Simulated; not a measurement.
## Second-order optical response of MoSeS (model structure)

Aim: the second-order susceptibility of MoSeS (model structure), which has no centre of inversion. The structure is a model built here, which may or may not match a known phase.

Program: an electronic-structure code. Level of theory: DFT, PBE, plane-wave PAW, default files, scalar-relativistic, independent-particle optical response without local fields. Results are calculated unless marked as measured.

### 1. The starting structure

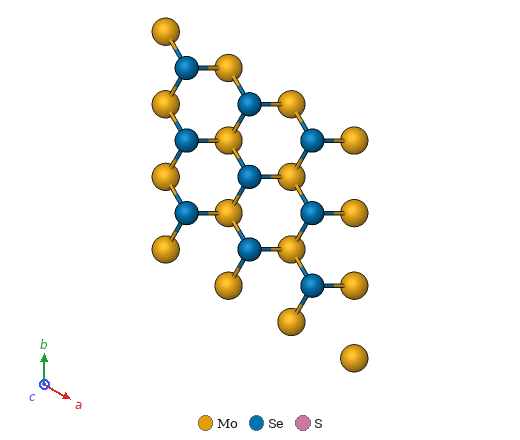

Start, viewed from above; molybdenum orange, selenium blue, sulfur pink. 3×3×1 cells are drawn. Bonds to atoms that aren't drawn are left out. S lies hidden behind other atoms in this view. Some periodic images of atoms are drawn too.

The cell holds 3 atoms: 1 Mo, 1 Se and 1 S. Its edges and angles: a = 3.188 Å, b = 3.188 Å, c = 30.127 Å, α = 90.0°, β = 90.0°, γ = 120.0°. All W replaced by Mo in a single layer of WSeS. Vacuum lies along c. The height across the vacuum is the one that the program set for its solve, not the one typed.

### 2. Relaxation

The structure was built or cut out here, so it is relaxed before any spectrum is computed.

This step: DFT, PBE, plane-wave PAW, default files, scalar-relativistic, relaxation.

input.yaml

```yaml
crystal:
  lattice:
    - [3.18768302, 0.0, 0.0]
    - [-1.59384151, 2.76061448, 0.0]
    - [0.0, 0.0, 19.22355968]
  atoms:
    - { symbol: Mo, position: [0.0, 0.0, 0.49562623] }
    - { symbol: Se, position: [0.33333333, 0.66666667, 0.58228409] }
    - { symbol: S, position: [0.33333333, 0.66666667, 0.41771591] }
  periodic: [true, true, false]
kpoints:
  mp_grid: { grid: [10, 10, 1] }
scf:
  occupations: { method: fermi_dirac, width: 0.05 }
hamiltonian:
  xc: pbe
  pseudopotentials: { kind: paw }
output:
  forces: true
  stress: true
relax:
  f_tol: 0.02
  max_steps: 50
  cell: {}
```

Launch:

```
> dft run input.yaml --threads 4 --pin off --max-ram 8192MiB --backend cpu --events-out ev --progress --plain --runs-dir out
```

Numbers of over 12 decimals in the logs are rounded to 6 here.

What it wrote:

```text
[...]
F+E_penalty+E_count = -11329.49436177 eV   max|allowed force component| = 5.560e-3 eV/Å   (the final SCF, on the basis selected at the relaxed cell)
  cell:  # Å, volume = 275.6807 Å³
    - [3.250564, 0, 0]
    - [-1.625282, 2.815071, 0]
    - [0, 0, 30.127172]
  atoms:
    - { symbol: Mo, position: [0, 4.934324549294138e-17, 0.316162] }
    - { symbol: Se, position: [0.333333, 0.666667, 0.372723] }
    - { symbol: S, position: [0.333333, 0.666667, 0.265445] }
[key lines of the parts left out:]
SCF converged after 10 iterations
Free energy (F): -11329.494362 eV
Fermi energy:    -4.825953 eV
P = ½ c Tr σ = 0.0396 N/m
```

Wall time 6.1 s (4 threads of Intel Xeon 6975P-C (Granite Rapids), shared host); peak memory 0.75 GiB.

With the open boundary the program solves in a cell lengthened to 30.1 Å along the normal; volumes below are of that cell.

Step by step:

```csv
step,energy less that of the first step (eV),largest force component (eV/Å),volume (Å³)
1,0.0000,1.0977,265.12
2,-0.0789,0.5905,275.26
3,-0.0908,0.0906,277.65
4,-0.0920,0.0057,275.68
5*,-0.0923,0.0056,275.68
```

Relaxation steps marked * repeat the geometry before them on a plane-wave basis chosen anew for their cell, so energy and pressure can jump there.

Forces are held to the 6 operations that the run works with; a distortion that breaks them can't arise in this run.

```csv
cell as run,before,after,change
a (Å),3.188,3.251,+2.0 %
b (Å),3.188,3.251,+2.0 %
```

The atoms that moved most (Å, along periodic axes as changes of fractional coordinates times the final cell, across vacuum about the mean position):

```csv
atom,dx,dy,dz,length
Se2,0.000,0.000,0.036,0.036
S3,0.000,0.000,-0.033,0.033
```

Final coordinates:

```xyz
3
Lattice="3.2506 0.0000 0.0000 -1.6253 2.8151 0.0000 0.0000 0.0000 30.1272" Properties=species:S:1:pos:R:3
Mo    0.0000    0.0000    9.5251
Se    0.0000    1.8767   11.2291
S     0.0000    1.8767    7.9971
```

The relaxation ends with a largest force component of 0.0056 eV/Å.

### 3. Ground state and bands

The self-consistent density comes first; it also tells whether there is a gap, which decides the occupations and the need for a Drude term.

This step: DFT, PBE, plane-wave PAW, default files, scalar-relativistic, ground state.

input.yaml

```yaml
crystal:
  lattice:
    - [3.2505637902, 0.0, 0.0]
    - [-1.6252818951, 2.8150708189, 0.0]
    - [0.0, 0.0, 30.1271724593]
  atoms:
    - { symbol: Mo, position: [0.0, 0.0, 0.3161618416] }
    - { symbol: Se, position: [0.3333333333, 0.6666666667, 0.3727228367] }
    - { symbol: S, position: [0.3333333333, 0.6666666667, 0.2654451756] }
  periodic: [true, true, false]
kpoints:
  mp_grid: { grid: [9, 9, 1] }
  band_path:
    path:
      - [0.0, 0.0, 0.0]
      - [0.5, 0.0, 0.0]
      - [0.33333333, 0.33333333, 0.0]
      - [0.0, 0.0, 0.0]
    npoints: 20
scf:
  occupations: { method: fermi_dirac, width: 0.05 }
  n_extra_bands: 7
hamiltonian:
  xc: pbe
  pseudopotentials: { kind: paw }
output:
  forces: true
  stress: true
  populations: true
  write_bands: true
```

What it wrote:

```text
[...]
Crystal: 3 atoms, lattice volume = 275.681 Å³
Basis set: ecut = 420 eV, 5489 PW (Γ), exchange–correlation on 48×48×432 points (8 copies of the dense FFT grid, shifted against one another)
Bands: 25, of which v1, the nominal top of the filled ones, is band 18 counted from 1 (17 counted from 0)
[...]
k-points: 12 of 81 (time reversal used)
[...]
SCF 1 converged in 9 iterations: F = -11329.494281 eV  dr2 = 1.53e-8
[...]
SCF converged after 9 iterations
Free energy (F): -11329.494281 eV
[...]
Fermi energy:    -4.851066 eV
[...]
```

Wall time 3.7 s (4 threads); peak memory 0.85 GiB.

This step gave:

- free energy: -11329.4943 eV
- Fermi energy: -4.851 eV
- gap by band count: 1.558 eV
- electrons: 36
- symmetry operations: 6
- gap on the path: 1.558 eV
- least direct gap on the path: 1.568 eV

There is a gap, 1.56 eV on the path. The cell is left with forces up to 0.01 eV/Å after its relaxation.

### 4. Spectrum

The spectrum is a sum over vertical transitions between filled and empty bands at the fixed density, so many empty bands are needed.

This step: DFT, PBE, plane-wave PAW, default files, scalar-relativistic, independent-particle optical response without local fields.

input.yaml, the sections that differ from step 3:

```yaml
kpoints:
  mp_grid: { grid: [9, 9, 1] }
scf:
  occupations: { method: fixed }
output:
  optics:
    e_range: [0, 15]
    de: 0.05
    sigma: 0.05
    nscf_kmesh: { grid: [18, 18, 1] }
    bands: { spectra_wanted_up_to: 15 }
# crystal, hamiltonian: as in step 3
```

What it wrote:

```text
[...]
Crystal: 3 atoms, lattice volume = 275.681 Å³
Basis set: ecut = 420 eV, 5489 PW (Γ)
Bands: 22, of which v1, the nominal top of the filled ones, is band 18 counted from 1 (17 counted from 0)
Symmetry: 6 space group operations
[...]
k-points: 12 of 81 (time reversal used)
[...]
SCF iter   1: F=—  HF=-11329.496805 eV  |F-HF|=—  |Δ(HF+E_count)|=         —  Δρ=2.91e-3  dr2=1.42e-1  ethr=1.77e-3  ⟨swp⟩=7.5  Hψ=1461  notcnv=0  defer=23
[...]
SCF iter  12: F=-11329.494341 eV  HF=-11329.494341 eV  |F-HF|=9.82e-11  |Δ(HF+E_count)|=  2.18e-11  Δρ=3.40e-8  dr2=5.53e-12  ethr=1.00e-12  ⟨swp⟩=9.8  Hψ=1657  notcnv=0
SCF 1 converged in 12 iterations: F = -11329.494341 eV  dr2 = 5.53e-12
[...]
NSCF: frozen V_eff on 37 k-points
[...]
output.optics: what the bands over the 67 summed would add to eps1, eps2 and the energy-loss function is held between a lower and an upper bound (7 Lanczos steps). eps1, eps2 and their loss function (loss_summed_bands) are given on every row as the summed bands alone make them. Along an axis, on a row where the two bounds hold the loss function to about 1 % of the greater of itself and 0.5 % of |1/eps|, its cell (loss_completed) is given, with the completed eps1 and eps2 that it is formed of (a cell that is left empty reads nan in the table and null in the record). The two bounds hold it so along every axis on all 301 rows up to 15.000 eV. [rest of the remark cut]
SCF converged after 12 iterations
Free energy (F): -11329.494341 eV
[...]
Internal energy: -11329.494341 eV  (E = F + TS)
E sigma→0 (E₀):  -11329.494341 eV
Fermi energy:    -5.644880 eV
[...]
--- Band table (eV; the first three rows and the last of 12) ---
  k-point 0: bands = [... 14 lower, -7.5339, -6.8411, -6.8411, -5.6449, -2.8415, -2.8415, -2.5189, -2.5189]
  k-point 1: bands = [... 14 lower, -7.9106, -7.0580, -6.7227, -5.7233, -3.1784, -3.0231, -2.7974, -2.5212]
  k-point 2: bands = [... 14 lower, -7.9410, -7.1726, -6.9419, -6.1455, -3.6989, -3.2198, -2.9509, -2.0363]
  k-point 11: bands = [... 14 lower, -9.0931, -8.5178, -7.7347, -5.6557, -4.0873, -2.8067, -2.3445, -1.0546]
```

Wall time 26 s (4 threads); peak memory 1.5 GiB; 1.7 min of CPU time.

This step gave:

| Quantity | Value |
| --- | --- |
| static polarisability along x | 7.964 Å |
| onset (0.5 % absorbance, or the direct gap if higher) | 1.568 eV |
| strongest absorbance peak | 2.913 eV |
| peak absorbance | 30.24 % |
| least direct gap on the mesh | 1.568 eV |
| bands summed | 67 |
| spectra valid up to | 21.50 eV |
| program's estimate of the k-sum error in Im epsilon | 0.16 % |
| electrons in the f-sum | 20.97 |

The absorbance of the free sheet, E ∥ x or y has structure finer than the step of the table below, so its rows give means over 1 eV, whole bins alone (the curve runs from 0 to 15 eV). Peaks (eV: height): 2.5: 21.1, 2.9: 30.0, 3.5: 19.5, 4.0: 19.7, 4.8: 18.1, 6.1: 17.4, 10.0: 17.4.

The absorbance of the free sheet, E ∥ x or y by photon energy; means over each step:

```csv
photon energy (eV),"absorbance of the free sheet, E ∥ x or y (%)"
1,0.00324
2,7.60
3,17.6
4,16.4
5,14.2
6,13.6
7,8.27
8,5.25
9,8.69
10,14.5
11,14.2
12,10.9
13,10.1
14,8.13
```

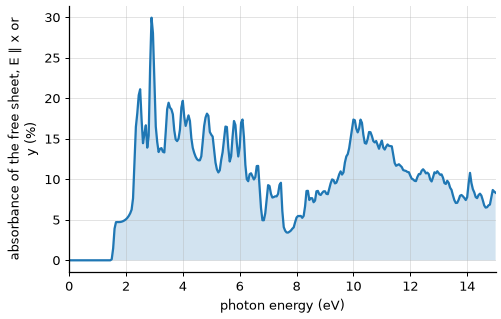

Absorbance of the free sheet, E ∥ x or y, plotted against photon energy.

### 5. Second-order susceptibility

The static χ(2) follows from first-order wave functions by the 2n+1 theorem, local fields included.

This step: DFT, PBE, plane-wave PAW, default files, scalar-relativistic, static second-order response by perturbation theory.

input.yaml: that of step 4 with these lines changed.

```diff
@@ -17,8 +17,3 @@
   pseudopotentials: { kind: paw }
-output:
-  optics:
-    e_range: [0, 15]
-    de: 0.05
-    sigma: 0.05
-    nscf_kmesh: { grid: [18, 18, 1] }
-    bands: { spectra_wanted_up_to: 15 }
+dielectric:
+  raman: true
```

What it wrote:

```text
[...]
Crystal: 3 atoms, lattice volume = 275.681 Å³
Basis set: ecut = 420 eV, 5489 PW (Γ), exchange–correlation on 48×48×432 points (8 copies of the dense FFT grid, shifted against one another)
Bands: 22, of which v1, the nominal top of the filled ones, is band 18 counted from 1 (17 counted from 0)
[...]
k-points: 25 of 81 (irreducible under 2 space group operations, time reversal used)
[...]
SCF 1 converged in 12 iterations: F = -11329.494281 eV  dr2 = 3.26e-12
[...]
DFPT response loops at Γ: preconditioner auto → none (the input reference at scf.mixing.eps_inf says where Resta's filter doesn't serve); β = 0.50; Broyden in place of MSR1
[...]
Bands: 19, of which v1, the nominal top of the filled ones, is band 18 counted from 1 (17 counted from 0)
k-points: 171
[...]
SCF 1 converged in 8 iterations: F = -11329.484894 eV  dr2 = 2.51e-12
[...]
SCF converged after 12 iterations
Free energy (F): -11329.494281 eV
[...]
Fermi energy:    -5.645017 eV
[...]
ε∞ (high-frequency dielectric tensor):
[...]
α∞ (the layer's polarisability for a field applied outside it; Å, Gaussian; ε∞ is over the cell's 30.127 Å):
[...]
solved inside a basis spanned on kpoints, on 18×18×2 k-points transformed towards the longest dipole: ε∞ is read to err by 1.3e-2, Z* by 1.7e-2 e (field_mesh: kpoints solves on kpoints); Z* is corrected for what the basis lacks
[...]
```

Wall time 5.6 min (4 threads); peak memory 3.1 GiB; 20 min of CPU time.

This step gave:

| Property | Result |
| --- | --- |
| largest chi(2) component at low energy | 16.13 nm pm/V |

Static second-order susceptibility; symmetry ties some of these components together, cell value times cell height. Chi2, by row:

```csv
component,χ(2) (nm·pm/V)
xxy,-16.13
xxz,-2.35
yyy,16.13
yyz,-2.35
zzz,-0.1
```

### 6. Results

```json
{"gap on the path": "1.56 eV", "least direct gap on the path": "1.57 eV", "static polarisability along x": "7.96 Å", "onset (0.5 % absorbance, or the direct gap if higher)": "1.57 eV", "strongest absorbance peak": "2.91 eV", "peak absorbance": "30.2 %", "largest chi(2) component at low energy (second-order susceptibility)": "16.1 nm pm/V"}
```

What this shows: The largest component at low energy is 16.1 nm pm/V. In the base spectrum excitons and phonon-assisted transitions are missing, and so are local fields; PBE gaps are as a rule too small, which pulls the onset down and the polarisability up. In the base run ε includes the program's bounded estimate of what the bands above those summed add. In the base run the cell is 30.1 Å high, and the in-plane polarisability is (ε − 1) times that height over 4π; a run in another cell uses its own height.

[Logs are printed without paths, hosts, clocks, repeated set-up lines and the standing remarks that a program may print on its own settings, such as how far it seeks lower states.]

[Hosts, paths, dates, database ids (printed as entryN), source tags and the programs' standing remarks are cut or masked in the printed files.]
